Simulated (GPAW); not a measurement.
# X-ray absorption near the K edge of Be beside the emission into the same level

Be (space group Im3̄m, No. 229), with a = 2.506 Å. The nearest neighbours of the Be atom in question are 14 Be at 2.17 to 2.51 Å. GPAW gave the spectrum, with LDA and dipole transitions into the empty bands. The core level stays filled, so the final states are those of the ground state. Each line is drawn as a Gaussian of 0.9 eV full width that widens to 3.5 eV at 25 eV.

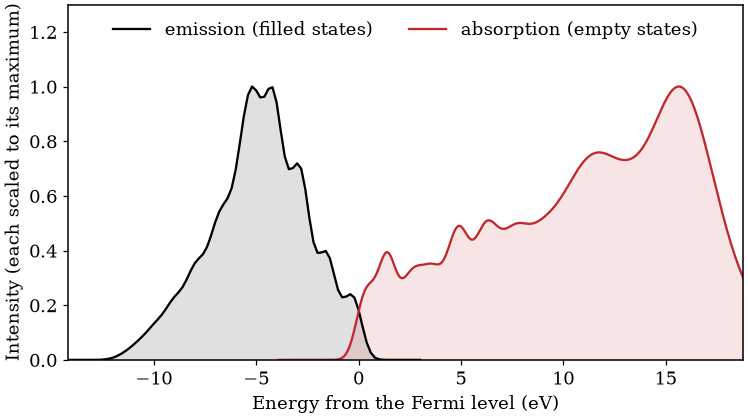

The emission is strongest 4.3 eV below the Fermi level, the absorption 15.6 eV above it. There is no gap on the mesh used, so the filled and empty parts meet. Both parts show p states of the Be atom: emission the filled ones, absorption the empty ones. Small even ripples can come from the mesh. The missing core hole would change the absorption, in the first few eV most of all. Be normally takes another structure (P6₃/mmc).

Unless a measurement is named, the values are calculated.

What the underlying runs cost (GPAW, LDA, Be, 1 atom, cutoff 430 eV), all on 4 MPI ranks of Arm Neoverse V1, shared host:

| run | k-mesh | spectrum's k-mesh | empty bands | wall time |
| --- | --- | --- | --- | --- |
| SCF | 14×14×14 | – | – | 3.1 s |
| core-level spectrum | 19×19×19 | 17×17×17 | 8 | 5.4 s |
